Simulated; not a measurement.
# Bands of MgS along high-symmetry lines

MgS, hexagonal, space group P6₃mc (No. 186); a = 3.984 Å and c = 6.356 Å. The bands below were taken from an LDA calculation by the program (a plane-wave cutoff of 420 eV and 6 × 6 × 4 k-points). Dots are the computed points. Zero is the top of the valence band.

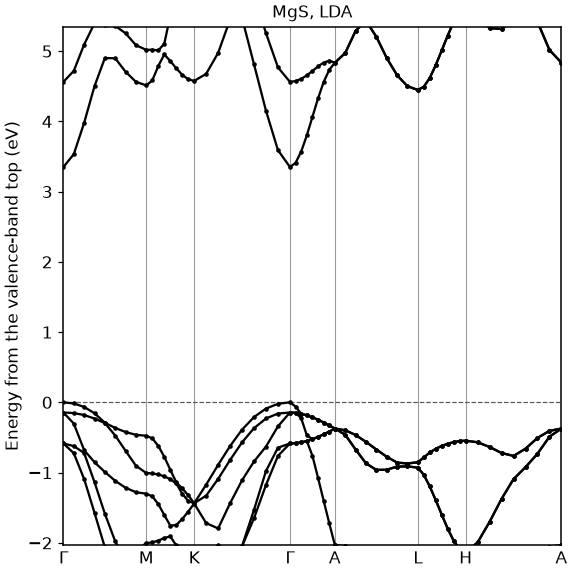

## Questions

1. Where on the path is the highest filled state?
2. Where is the bottom of the conduction band?
3. Is the gap on this path direct, and how large is it?

## Answers

1. At Γ.
2. At Γ.
3. Direct, 3.35 eV.

LDA as a rule gives too small a gap, so the measured one is probably larger. MgS normally takes another structure (Fm3̄m).

Measured cost: 11 s on 4 threads of Arm Neoverse V1, shared host (SCF, dense-mesh levels and bands, from a saved state, LDA, MgS, 4 atoms, k-mesh 6×6×4, cutoff 420 eV, dense mesh 18×18×10). The earlier runs whose files it reads are not counted.
